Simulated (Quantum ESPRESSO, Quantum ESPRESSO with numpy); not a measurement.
# CaS (Oldhamite): |S| of electrons against n = N_ionised, fitted and tested on a withheld row

The database entry behind the starting cell differs from later determinations by our own check (0.1 to 0.3 % short, probably kX units), so it need not match the best structure at ambient conditions.

System: CaS (Oldhamite), 1 Ca and 1 S in the cell, space group Fm-3m. Cell as run: a = 4.021, b = 4.021, c = 4.021 Å, angles 60.0, 60.0, 60.0°, 2 atoms. From the study “What limits the mobility in CaS (Oldhamite)”.

Method: DFT PBE, scalar-relativistic, plane waves, GBRV ultrasoft pseudopotentials (Quantum ESPRESSO 7.5). Settings shared by all rows: cutoff 40 Ry, fixed occupations. The relaxation-time mobilities include in-scattering, computed again from the inputs after a first pass without it. The continuum model cannot tell whether a carrier traps itself on a few atoms, as holes do in many halides and oxides. Two models stand side by side: the polaron model dresses the carrier and counts polar modes alone, while the relaxation-time model keeps the bare mass and adds acoustic and impurity scattering, so their mobilities need not agree. Hellwarth's formula also reads low where kT is well under the phonon energy, by about 3kT/2ħω. These are closed-form models on parabolic, isotropic bands, good for trends.

Parabolic valleys; elastic rates added, polar scattering with in-scattering (Rode's ladder).

Computed values, one withheld:

```csv
n = N_ionised (cm⁻³),|S| of electrons (μV/K)
1.000e15,1053
1.000e16,855
1.000e17,?
1.000e18,469
1.000e19,283
1.000e20,123
```

Q: What |S| of electrons should the row at n = N_ionised = 1.000e17 cm⁻³ hold? Fit a suitable law to the other rows.

**Law.** For a non-degenerate semiconductor the Seebeck coefficient moves by (k/e) ln 10 = 198 μV/K for each decade of carriers, a straight line in log10 n. Only rows with |S| over 200 μV/K (a picked bound, near the onset of degeneracy) and past any maximum of |S| are used. In symbols, S = c0 + c1 log10 n, with |S| of electrons in μV/K.

**Fit.** Least squares on 4 rows: the means are 17 for log10 n and 665 for the value; the sums about the means are Sxx = 10 and Sxy = -1926. So c1 = Sxy/Sxx = -192.6 and c0 = 665 − c1 × 17 = 3939.2.

```csv
n = N_ionised (cm⁻³),log10 n,computed,fit,computed − fit
1.000e15,15,1053,1050.2,2.8
1.000e16,16,855,857.6,-2.6
1.000e18,18,469,472.4,-3.4
1.000e19,19,283,279.8,3.2
```

The slope is -193 μV/K a decade, 97 % of the non-degenerate 198.

**Prediction.** At n = N_ionised = 1.000e17 cm⁻³, log10 n = 17, so the law predicts 665.0 μV/K. The computed value is 659 μV/K, 6.0 below the prediction (0.9 % of it). The row lies between fitted rows, so this is an interpolation. The miss is 2 times the rms residual of the fit, 3.0.

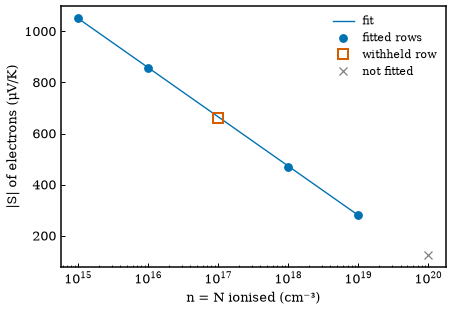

The rows, the fitted law and the withheld row.

Measured cost of this study's runs, whether or not they are used above (PBE, CaS, 2 atoms, cutoff 40 Ry), on shared hosts:

| program | run | k-mesh | dense mesh | hardware | runs | wall time |
| --- | --- | --- | --- | --- | --- | --- |
| Quantum ESPRESSO's pw.x | SCF | 6×6×6 | – | 4 MPI ranks of Arm Neoverse V2 | 7 | 2.3 to 3.4 s each |
| Quantum ESPRESSO's pw.x | SCF | 8×8×8 | – | 4 MPI ranks of Arm Neoverse V2 | 1 | 3.9 s |
| Quantum ESPRESSO's pw.x | states at fixed density | 20×20×20 | 20×20×20 | 4 MPI ranks of Arm Neoverse V2 | 1 | 10 s |
| Quantum ESPRESSO's pw.x | bands at fixed density | – | – | 4 MPI ranks of Arm Neoverse V2 | 8 | 1.1 to 5.3 s each |
| Quantum ESPRESSO's ph.x | phonons by linear response | 8×8×8 | – | 4 MPI ranks of Arm Neoverse V2 | 1 | 38 s |
| Quantum ESPRESSO's dynmat.x | zone-centre modes, IR and Raman | 8×8×8 | – | 1 thread of Arm Neoverse V2 | 2 | 0.47 s each |

Each time is that of one step. Some steps read the files of earlier runs, which need not all be listed here.

[Launcher and loader lines and one remark on files are left out of these logs.]

[Logs are printed without paths, hosts, clocks, repeated set-up lines and the standing remarks that a program may print on its own settings, such as how far it seeks lower states.]

[Hosts, paths, dates, database ids (printed as entryN), source tags and the programs' standing remarks are cut or masked in the printed files.]
